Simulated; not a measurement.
# Si2Ni (Fm-3m) under uniaxial strain along [110]

Aim: how do the optical modes of Si2Ni (Fm-3m) shift and split under this strain?

Main program and level: unnamed code; DFT PBEsol, scalar-relativistic, plane waves, PAW; PAW set soft_1.

## Step 1: Set-up

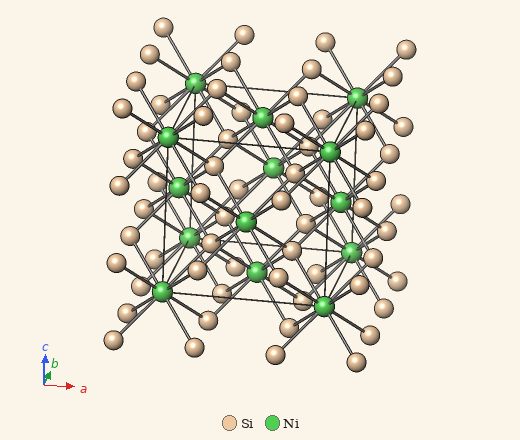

The cell as given, slightly off an axis (silicon light orange, nickel green). This picture shows the conventional cell, with its axes. Some periodic images of atoms are drawn too.

## Step 2: Bringing the structure to rest

The cell and atoms are relaxed, since residual forces and stress would shift the frequencies.

input.yaml reads:

```yaml
crystal:
  lattice:
    - [0.0, 2.703, 2.703]
    - [2.703, 0.0, 2.703]
    - [2.703, 2.703, 0.0]
  atoms:
    - { symbol: Si, position: [0.25, 0.25, 0.25] }
    - { symbol: Si, position: [0.75, 0.75, 0.75] }
    - { symbol: Ni, position: [0.0, 0.0, 0.0] }
kpoints:
  mp_grid: { grid: [14, 14, 14] }
hamiltonian:
  xc: pbesol
  pseudopotentials: { kind: paw, paw: { folder: soft_1 }, xc_functional: pbe }
scf:
  occupations: { method: gaussian, width: 0.1 }
output:
  forces: true
  stress: true
  eigenvalues: true
  write_density: true
  write_potential: true
  elf: true
  volumetric_format: npy
relax:
  adjacent_minimum: "off"
  f_tol: 0.005
  max_steps: 80
  cell: { stress_tol: 0.05 }
```

Run with:

```console
dft run input.yaml --threads 4 --pin off --max-ram 10240MiB --backend cpu --events-out ev --progress --plain --runs-dir out
```

Numbers of over 12 decimals in the logs are rounded to 6 here.

Log:

```text
Engine: dft, aarch64-unknown-linux-gnu
Pseudopotentials: kind: paw
Pseudopotential: Si, paw, valence charge 4, recommended cutoff 420 eV (normal), soft_1/Si.paw
Pseudopotential: Ni, paw, valence charge 18, recommended cutoff 420 eV (normal), soft_1/Ni.paw
Functional definition: PBEsol
  exchange = pbesol_x
  correlation = pbesol_c
Crystal: 3 atoms, lattice volume = 39.497 Å³
Basis set: ecut = 420 eV, 749 PW (Γ), exchange–correlation on 54×54×54 points (8 copies of the dense FFT grid, shifted against one another)
Bands: 17, of which v1, the nominal top of the filled ones, is band 13 counted from 1 (12 counted from 0)
Symmetry: 48 space group operations
Space group: Fm-3m (ITA 225), of the structure as read, at distance tolerance 3.4e-5 Å
k-points: 104 of 2744
Non-local potential: Si, projectors of the file, l = 0: 2, l = 1: 2, l = 2: 1
Non-local potential: Ni, projectors of the file, l = 0: 3, l = 1: 2, l = 2: 3, l = 3: 1
PAW form: soft (Blöchl's): semilocal exchange-correlation on the pseudo side does not see the compensation charge
PAW frozen core: Si, regenerated for the run's functional, and the local potential with it (the file was generated under x = pbe(κ = 0.804, μ = 0.219515), c = pbe(β = 0.066725))
PAW frozen core: Ni, regenerated for the run's functional, and the local potential with it (the file was generated under x = pbe(κ = 0.804, μ = 0.219515), c = pbe(β = 0.066725))
PAW one-centre angular grid: Si, 110 points (default); XC on 64 Gauss nodes
PAW one-centre angular grid: Ni, 590 points (default); XC on 64 Gauss nodes
Initial density: superposition of atomic densities (chi_scale 0.1, normalization cell, long waves kept (reshape's long-wave potential 0.00 eV rms))
Initial wavefunctions: pseudopotential atomic-orbital guess
Functional: x = pbesol(κ = 0.804, μ = 0.123457), c = pbesol(β = 0.046)
SCF iter   1: F=—  HF=-7050.199425 eV  |F-HF|=—  |Δ(HF+E_count)|=         —  Δρ=8.58e-2  dr2=3.85e0  ethr=3.10e-3  ⟨swp⟩=5.5  Hψ=9162  notcnv=0
preconditioner: auto → Kerker (q_TF=auto, 2.545 Å⁻¹)  [metal: Δε(μ)=0.016 eV  Ē_g=8.842 eV  σ=0.100 eV  W_gap=0.09  n_scr=14 (ndim 8)  ℏωp=25.1 eV  f_vac=0.000  D(μ)=0.64/eV (n_scr^D=0)]
SCF iter   2: F=—  HF=-7049.673627 eV  |F-HF|=—  |Δ(HF+E_count)|=   5.26e-1  Δρ=3.86e-2  dr2=1.06e0  ethr=3.10e-3  ⟨swp⟩=2.5  Hψ=3295  notcnv=0  defer=10
SCF iter   3: F=—  HF=-7049.364257 eV  |F-HF|=—  |Δ(HF+E_count)|=   3.09e-1  Δρ=2.32e-2  dr2=2.34e-1  ethr=3.10e-3  ⟨swp⟩=2.8  Hψ=3387  notcnv=0  defer=10
SCF iter   4: F=—  HF=-7049.327848 eV  |F-HF|=—  |Δ(HF+E_count)|=   3.64e-2  Δρ=1.00e-2  dr2=2.95e-2  ethr=8.99e-4  ⟨swp⟩=2.1  Hψ=2966  notcnv=0  defer=10
SCF iter   5: F=—  HF=-7049.327288 eV  |F-HF|=—  |Δ(HF+E_count)|=   5.60e-4  Δρ=4.93e-3  dr2=8.58e-3  ethr=1.14e-4  ⟨swp⟩=2.3  Hψ=2398  notcnv=0  defer=9
SCF iter   6: F=—  HF=-7049.326815 eV  |F-HF|=—  |Δ(HF+E_count)|=   4.73e-4  Δρ=2.41e-3  dr2=2.20e-3  ethr=3.30e-5  ⟨swp⟩=1.0  Hψ=1759  notcnv=0  defer=9
SCF iter   7: F=—  HF=-7049.326601 eV  |F-HF|=—  |Δ(HF+E_count)|=   2.13e-4  Δρ=3.93e-4  dr2=6.36e-5  ethr=8.47e-6  ⟨swp⟩=1.1  Hψ=1784  notcnv=0  defer=9
SCF iter   8: F=—  HF=-7049.326607 eV  |F-HF|=—  |Δ(HF+E_count)|=   5.43e-6  Δρ=3.04e-5  dr2=4.43e-7  ethr=2.45e-7  ⟨swp⟩=2.4  Hψ=2550  notcnv=0  defer=9
SCF iter   9: F=-7049.326607 eV  HF=-7049.326607 eV  |F-HF|=1.53e-8  |Δ(HF+E_count)|=   6.82e-8  Δρ=7.89e-6  dr2=2.25e-8  ethr=3.85e-10  ⟨swp⟩=9.7  Hψ=13169  notcnv=0
SCF 1 converged in 9 iterations: F = -7049.326607 eV  dr2 = 2.25e-8
  greatest PAW one-centre occupation: 1.000 electrons in one spin orbital (limit 2), on the Ni atom at site 2 (counted from 0), in its partial waves of l = 1
relax step   1: F+E_penalty+E_count = -7049.32660673 eV  Δ(F+E_penalty+E_count) = +0.000e0 eV  max|allowed force component| = 1.234e-17 eV/Å  Δτ_max = 0.0000 Å  P = -1.280 GPa  Ω = 39.497 Å³  (9 SCF iters, dr2 threshold 1.00e-7 eV, accepted)
Crystal: 3 atoms, lattice volume = 39.320 Å³
Initial density: handed on by an earlier stage of this run
Initial wavefunctions: those handed on with the density
iter 1 solved again at ethr=8.20e-7 eV; its pass at ethr=3.10e-3 eV (dr2=2.13e-4 eV) is discarded
SCF iter   1: F=—  HF=-7049.327713 eV  |F-HF|=—  |Δ(HF+E_count)|=         —  Δρ=8.90e-4  dr2=1.91e-4  ethr=8.20e-7  ⟨swp⟩=2.1  Hψ=9513  notcnv=0
preconditioner: auto → Kerker (q_TF=auto, 2.547 Å⁻¹)  [metal: Δε(μ)=0.069 eV  Ē_g=8.274 eV  σ=0.100 eV  W_gap=0.35  n_scr=14 (ndim 8)  ℏωp=25.1 eV  f_vac=0.000  D(μ)=0.91/eV (n_scr^D=8)]
SCF iter   2: F=—  HF=-7049.327682 eV  |F-HF|=—  |Δ(HF+E_count)|=   3.10e-5  Δρ=2.43e-4  dr2=2.23e-5  ethr=7.34e-7  ⟨swp⟩=1.2  Hψ=1882  notcnv=0
SCF iter   3: F=—  HF=-7049.327678 eV  |F-HF|=—  |Δ(HF+E_count)|=   4.25e-6  Δρ=1.04e-4  dr2=6.40e-6  ethr=8.58e-8  ⟨swp⟩=1.2  Hψ=1914  notcnv=0
SCF iter   4: F=—  HF=-7049.327677 eV  |F-HF|=—  |Δ(HF+E_count)|=   9.21e-7  Δρ=6.44e-5  dr2=1.77e-6  ethr=2.46e-8  ⟨swp⟩=2.3  Hψ=2778  notcnv=0
iter 5 did not close the SCF: its close was put off for the readings that it lacked (scf_convergence_deferred on its scf_iter line)
SCF iter   5: F=-7049.327677 eV  HF=-7049.327677 eV  |F-HF|=4.30e-9  |Δ(HF+E_count)|=   3.96e-8  Δρ=1.81e-5  dr2=9.07e-8  ethr=6.80e-9  ⟨swp⟩=2.3  Hψ=2547  notcnv=0
SCF iter   6: F=-7049.327677 eV  HF=-7049.327677 eV  |F-HF|=7.93e-10  |Δ(HF+E_count)|=   1.51e-8  Δρ=3.20e-6  dr2=4.72e-9  ethr=3.49e-10  ⟨swp⟩=6.1  Hψ=10738  notcnv=0
SCF 2 converged in 6 iterations: F = -7049.327677 eV  dr2 = 4.72e-9
relax step   2: F+E_penalty+E_count = -7049.32767664 eV  Δ(F+E_penalty+E_count) = -1.070e-3 eV  max|allowed force component| = 1.018e-16 eV/Å  Δτ_max = 0.0000 Å  P = -0.584 GPa  Ω = 39.320 Å³  energy of the carried Pulay correction = +3.606e-5 eV  (6 SCF iters, dr2 threshold 3.00e-7 eV, accepted)
Crystal: 3 atoms, lattice volume = 39.172 Å³
iter 1 solved again at ethr=5.94e-7 eV; its pass at ethr=3.10e-3 eV (dr2=1.54e-4 eV) is discarded
SCF iter   1: F=—  HF=-7049.328001 eV  |F-HF|=—  |Δ(HF+E_count)|=         —  Δρ=7.58e-4  dr2=1.38e-4  ethr=5.94e-7  ⟨swp⟩=2.1  Hψ=9406  notcnv=0
preconditioner: auto → Kerker (q_TF=auto, 2.548 Å⁻¹)  [metal: Δε(μ)=0.059 eV  Ē_g=8.301 eV  σ=0.100 eV  W_gap=0.30  n_scr=14 (ndim 8)  ℏωp=25.2 eV  f_vac=0.000  D(μ)=0.91/eV (n_scr^D=8)]
SCF iter   2: F=—  HF=-7049.327977 eV  |F-HF|=—  |Δ(HF+E_count)|=   2.44e-5  Δρ=2.05e-4  dr2=1.58e-5  ethr=5.32e-7  ⟨swp⟩=1.2  Hψ=1876  notcnv=0
SCF iter   3: F=—  HF=-7049.327974 eV  |F-HF|=—  |Δ(HF+E_count)|=   2.89e-6  Δρ=8.80e-5  dr2=4.53e-6  ethr=6.09e-8  ⟨swp⟩=1.2  Hψ=1929  notcnv=0
SCF iter   4: F=—  HF=-7049.327973 eV  |F-HF|=—  |Δ(HF+E_count)|=   6.02e-7  Δρ=5.41e-5  dr2=1.26e-6  ethr=1.74e-8  ⟨swp⟩=2.3  Hψ=2789  notcnv=0
iter 5 did not close the SCF: its close was put off for the readings that it lacked (scf_convergence_deferred on its scf_iter line)
SCF iter   5: F=-7049.327973 eV  HF=-7049.327973 eV  |F-HF|=2.11e-9  |Δ(HF+E_count)|=   2.63e-8  Δρ=1.52e-5  dr2=6.30e-8  ethr=4.83e-9  ⟨swp⟩=2.3  Hψ=2573  notcnv=0
SCF iter   6: F=-7049.327973 eV  HF=-7049.327973 eV  |F-HF|=4.99e-10  |Δ(HF+E_count)|=   1.08e-8  Δρ=2.60e-6  dr2=3.21e-9  ethr=2.42e-10  ⟨swp⟩=6.0  Hψ=10247  notcnv=0
SCF 3 converged in 6 iterations: F = -7049.327973 eV  dr2 = 3.21e-9
relax step   3: F+E_penalty+E_count = -7049.32797342 eV  Δ(F+E_penalty+E_count) = -2.968e-4 eV  max|allowed force component| = 6.553e-17 eV/Å  Δτ_max = 0.0000 Å  P = +0.009 GPa  Ω = 39.172 Å³  energy of the carried Pulay correction = +6.624e-5 eV  (6 SCF iters, dr2 threshold 3.00e-7 eV, accepted)
Initial wavefunctions: pseudopotential atomic-orbital guess (no wavefunctions were taken with the density)
iter 1 solved again at ethr=5.64e-7 eV; its pass at ethr=3.10e-3 eV (dr2=1.47e-4 eV) is discarded
SCF iter   1: F=—  HF=-7049.327894 eV  |F-HF|=—  |Δ(HF+E_count)|=         —  Δρ=6.70e-6  dr2=4.62e-9  ethr=5.64e-7  ⟨swp⟩=2.9  Hψ=13885  notcnv=0
eigensolver tolerance schedule: the retry pair's looser diagonalisation over-reported the residual by 31759.58 of it (diagonalisation noise at an unbounded share of the residual, at the tolerance the schedule requests for it); recorded, not acted on — ethr = c·dr2/N_el stays at c = 1.0e-1
preconditioner: auto → Kerker (q_TF=auto, 2.548 Å⁻¹)  [metal: Δε(μ)=0.062 eV  Ē_g=8.302 eV  σ=0.100 eV  W_gap=0.32  n_scr=14 (ndim 8)  ℏωp=25.2 eV  f_vac=0.000  D(μ)=0.90/eV (n_scr^D=8)]
SCF iter   2: F=—  HF=-7049.327908 eV  |F-HF|=—  |Δ(HF+E_count)|=   1.45e-5  Δρ=4.68e-6  dr2=5.44e-9  ethr=1.78e-11  ⟨swp⟩=3.1  Hψ=4130  notcnv=0
SCF iter   3: F=—  HF=-7049.327908 eV  |F-HF|=—  |Δ(HF+E_count)|=   1.15e-9  Δρ=1.73e-6  dr2=1.02e-9  ethr=1.78e-11  ⟨swp⟩=1.0  Hψ=1768  notcnv=0
SCF iter   4: F=—  HF=-7049.327908 eV  |F-HF|=—  |Δ(HF+E_count)|=  3.48e-10  Δρ=6.02e-7  dr2=1.54e-10  ethr=3.90e-12  ⟨swp⟩=2.4  Hψ=2628  notcnv=0
iter 5 did not close the SCF: its close was put off for the readings that it lacked (scf_convergence_deferred on its scf_iter line)
SCF iter   5: F=-7049.327908 eV  HF=-7049.327908 eV  |F-HF|=1.82e-11  |Δ(HF+E_count)|=  2.82e-11  Δρ=1.67e-7  dr2=1.40e-11  ethr=1.00e-12  ⟨swp⟩=1.0  Hψ=1770  notcnv=0
SCF iter   6: F=-7049.327908 eV  HF=-7049.327908 eV  |F-HF|=3.64e-12  |Δ(HF+E_count)|=  3.64e-12  Δρ=8.45e-8  dr2=3.02e-12  ethr=1.00e-12  ⟨swp⟩=4.1  Hψ=7659  notcnv=0
SCF 4 converged in 6 iterations: F = -7049.327908 eV  dr2 = 3.02e-12
relax step   4: F+E_penalty+E_count = -7049.32790828 eV  Δ(F+E_penalty+E_count) = +6.514e-5 eV  max|allowed force component| = 9.560e-17 eV/Å  Δτ_max = 0.0000 Å  P = +0.009 GPa  Ω = 39.172 Å³  stress off target by 8.81e-3 GPa  SCF on the basis re-selected at this cell (its energy is not comparable with the rows above)  (6 SCF iters)
basis re-selected at this cell: Δ(F+E_penalty+E_count) = +6.514e-5 eV, ΔP = +0.000 GPa vs the last step (what re-selecting the basis moved, of the pressure what is left beyond the Pulay correction that the steps carried, after the strain that the cell walked since its last selection, with what the two solves' SCF thresholds leave and, on support functions, any second-order correction that the steps lacked; it is no m [...]
SCF converged after 6 iterations
Free energy (F): -7049.327908 eV
Harris-Foulkes:  -7049.327908 eV  (|F-HF|=3.64e-12)
Internal energy: -7049.323387 eV  (E = F + TS)
E sigma→0 (E₀):  -7049.325648 eV
Entropy (-TS):   -0.004521 eV (-1.507 meV/atom)
Fermi energy:    13.308493 eV
--- Per-component energies (eV) ---
  E_band       = -344.493026
  E_kinetic    = 430.028291
  E_local      = -4195.975913  (includes V_loc(G=0)·N_el)
  E_nonlocal   = -75.331333
  E_hartree    = 2169.342137
  E_xc         = -228.537638
  E_vxc        = -247.083205  (∫ρ·V_xc dr)
  E_paw        = -2614.284414  (= ΣΔE_a)
  E_vpaw       = -594.815933  (= ΣTr[D̂ρ^β])
  E_aug_tail   = 0.000930  (compensation charges beyond the density's cutoff)
  E_ewald      = -2534.825858
  E_core_change = 0.260411  (= ΣΔE_core)
  E_smearing   = -0.004521  (= −TS)
  E_closure    = -0.000000  (closes the sum)
  Σ components = -7049.327908   (vs F -7049.327908, Δ=0.00e0)
--- Forces (eV/Å), atoms counted from 1 ---
  atom   1  Si    -0.00000000     0.00000000     0.00000000
  atom   2  Si     0.00000000     0.00000000    -0.00000000
  atom   3  Ni     0.00000000    -0.00000000    -0.00000000
  max |Σ_I F_I| component: 7.40e-17 eV/Å
--- Stress (GPa, compression-positive) ---
        0.008808      -0.000000      -0.000000
       -0.000000       0.008808      -0.000000
       -0.000000      -0.000000       0.008808
  P = ⅓ Tr σ = 0.0088 GPa (0.088 kbar)
--- Band table (eV; the first three rows and the last of 104) ---
  k-point 0: bands = [... 9 lower, 9.6981, 13.0308, 14.9962, 14.9962, 14.9962, 15.4652, 15.4652, 15.4652]
  k-point 1: bands = [... 9 lower, 9.6831, 12.9246, 14.0970, 14.5477, 14.5477, 15.9287, 15.9287, 16.5444]
  k-point 2: bands = [... 9 lower, 9.6473, 12.1500, 13.9095, 13.9630, 13.9630, 16.2572, 16.2572, 17.3195]
  k-point 103: bands = [... 9 lower, 9.5218, 9.5989, 10.0393, 10.7780, 14.8311, 16.2454, 17.2375, 19.1423]
--- Relaxed structure (3 steps of the walk, 3 accepted, 1 SCFs on fresh bases) ---
  F+E_penalty+E_count = -7049.32790828 eV   max|allowed force component| = 9.560e-17 eV/Å   (the final SCF, on the basis selected at the relaxed cell)
  cell:  # Å, volume = 39.1721 Å³
    - [0, 2.695560, 2.695560]
    - [2.695560, 0, 2.695560]
    - [2.695560, 2.695560, 0]
  atoms:
    - { symbol: Si, position: [0.25, 0.25, 0.25] }
    - { symbol: Si, position: [0.750000, 0.750000, 0.750000] }
    - { symbol: Ni, position: [0, 0, 0] }
```

Run time: 4.2 s. Hardware: 4 threads of Arm Neoverse V2, shared host; peak memory 0.43 GiB; 15 s of CPU time.

This run has no spin polarisation, although Ni can carry a moment.

The steps of the relaxation:

```tsv
step	energy less that of the first step (eV)	largest force component (eV/Å)	pressure (GPa)	volume (Å³)
1	0.0000	0.0000	-1.28	39.50
2	-0.0011	0.0000	-0.58	39.32
3	-0.0014	0.0000	0.01	39.17
4*	-0.0013	0.0000	0.01	39.17
```

Relaxation steps marked * repeat the geometry before them on a plane-wave basis chosen anew for their cell, so energy and pressure can jump there.

The run keeps the 48 symmetry operations that it works with, so distortions that break them were not tested.

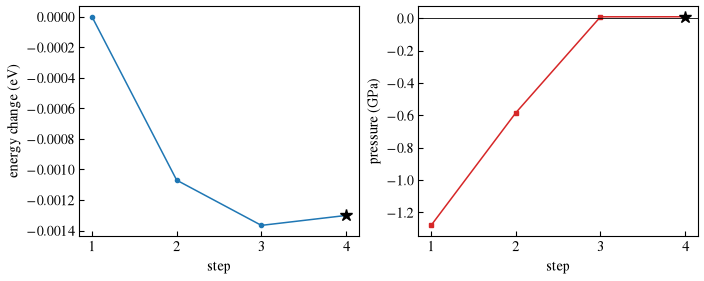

Energy and pressure along the relaxation. Stars mark steps on a basis chosen anew.

```tsv
conventional cell, symmetrised	before	after	change
a (Å)	5.406	5.391	-0.3 %
b (Å)	5.406	5.391	-0.3 %
c (Å)	5.406	5.391	-0.3 %
volume (Å³/atom)	13.17	13.06	-0.8 %
```

Final coordinates:

```xyz
3
Lattice="0.0000 2.6956 2.6956 2.6956 0.0000 2.6956 2.6956 2.6956 0.0000" Properties=species:S:1:pos:R:3 pbc="T T T"
Si    1.3478    1.3478    1.3478
Si    4.0433    4.0433    4.0433
Ni    0.0000    0.0000    0.0000
```

This step gave:

| Property | Result |
| --- | --- |
| pressure | 0.008808 GPa |
| volume per atom | 13.06 Å³ |
| gap on the k-mesh | 0 eV |

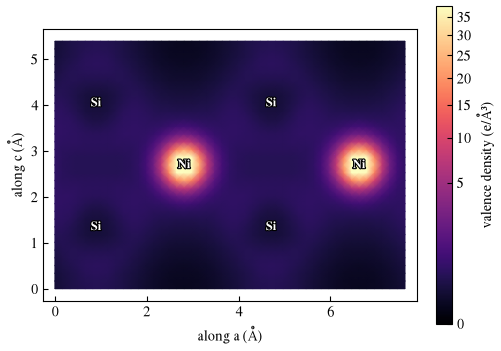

Valence density in the ac plane of a cell with a along [110], b along [-110] and c along [001] of the cube at fractional y = 0.000, with atoms of Si and Ni within 0.2 Å of it. It is the smooth field of the valence electrons, not physical close to the nuclei. The map starts off the cell's origin, so that atoms lie inside it. The colour scale is stretched toward low values.

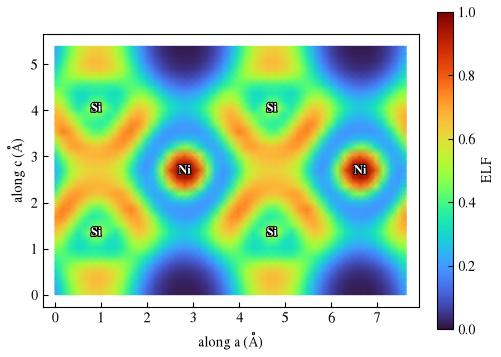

ELF in the ac plane of a cell with a along [110], b along [-110] and c along [001] of the cube at fractional y = 0.000, with atoms of Si and Ni within 0.2 Å of it. It is the smooth field of the valence electrons, not physical close to the nuclei. The map starts off the cell's origin, so that atoms lie inside it.

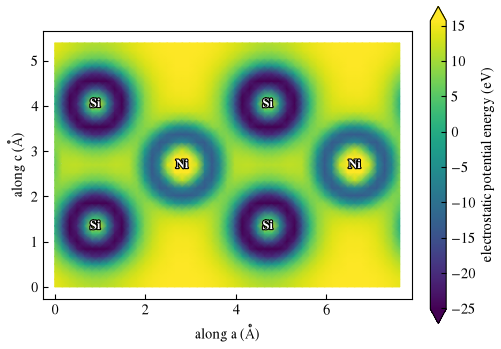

Electrostatic potential energy in the ac plane of a cell with a along [110], b along [-110] and c along [001] of the cube at fractional y = 0.000, with atoms of Si and Ni within 0.2 Å of it. With pseudopotentials it is smooth inside the atoms' cores, unlike the true potential. The map starts off the cell's origin, so that atoms lie inside it.

In this step the volume went from 13.17 to 13.06 Å³/atom.

## Step 3: Tight relaxation

Phonons need small forces and stress, so the relaxation is finished with tight tolerances on 16×16×16 k points.

input.yaml reads:

```yaml
crystal:
  lattice:
    - [0.0, 2.6955601038, 2.6955601038]
    - [2.6955601038, 0.0, 2.6955601038]
    - [2.6955601038, 2.6955601038, 0.0]
  atoms:
    - { symbol: Si, position: [0.25, 0.25, 0.25] }
    - { symbol: Si, position: [0.75, 0.75, 0.75] }
    - { symbol: Ni, position: [0.0, 0.0, 0.0] }
kpoints:
  mp_grid: { grid: [16, 16, 16] }
hamiltonian:
  xc: pbesol
  pseudopotentials: { kind: paw, paw: { folder: soft_1 }, xc_functional: pbe }
scf:
  occupations: { method: methfessel_paxton, width: 0.2 }
output:
  forces: true
  stress: true
  eigenvalues: true
relax:
  adjacent_minimum: "off"
  f_tol: 0.001
  max_steps: 60
  cell: { stress_tol: 0.01 }
```

Log:

```text
[...]
Crystal: 3 atoms, lattice volume = 39.172 Å³
Basis set: ecut = 420 eV, 749 PW (Γ), exchange–correlation on 54×54×54 points (8 copies of the dense FFT grid, shifted against one another)
Bands: 17, of which v1, the nominal top of the filled ones, is band 13 counted from 1 (12 counted from 0)
Symmetry: 48 space group operations
[...]
k-points: 145 of 4096
[...]
k-point 144: bands = [... 9 lower, 9.4745, 9.6002, 10.0423, 10.8040, 15.5183, 15.5183, 17.8402, 18.4974]
--- Relaxed structure (3 steps of the walk, 3 accepted, 1 SCFs on fresh bases) ---
[...]
cell:  # Å, volume = 39.1387 Å³
    - [0, 2.694794, 2.694794]
    - [2.694794, 0, 2.694794]
    - [2.694794, 2.694794, 0]
  atoms:
    - { symbol: Si, position: [0.25, 0.25, 0.25] }
    - { symbol: Si, position: [0.750000, 0.750000, 0.750000] }
    - { symbol: Ni, position: [0, 0, 0] }
[key lines of the parts left out:]
SCF converged after 6 iterations
Free energy (F): -7049.325919 eV
Fermi energy:    13.274193 eV
P = ⅓ Tr σ = -0.0003 GPa (-0.003 kbar)
```

It took 5.1 s on 4 threads; peak memory 0.45 GiB.

Little changed from the start: no atom moved by 0.005 Å and no cell edge by 0.1 %.

Numbers from this step:

| Property | Result |
| --- | --- |
| pressure | -3.20e-4 GPa |
| volume per atom | 13.05 Å³ |

The forces vanish by symmetry and the pressure is 0.000 GPa, within the tolerances set. The cell now holds 13.05 Å³/atom.

(Continued in part 2 of 2.)

[Logs are printed without paths, hosts, clocks, repeated set-up lines and the standing remarks that a program may print on its own settings, such as how far it seeks lower states.]

[Hosts, paths, dates, database ids (printed as entryN), source tags and the programs' standing remarks are cut or masked in the printed files.]
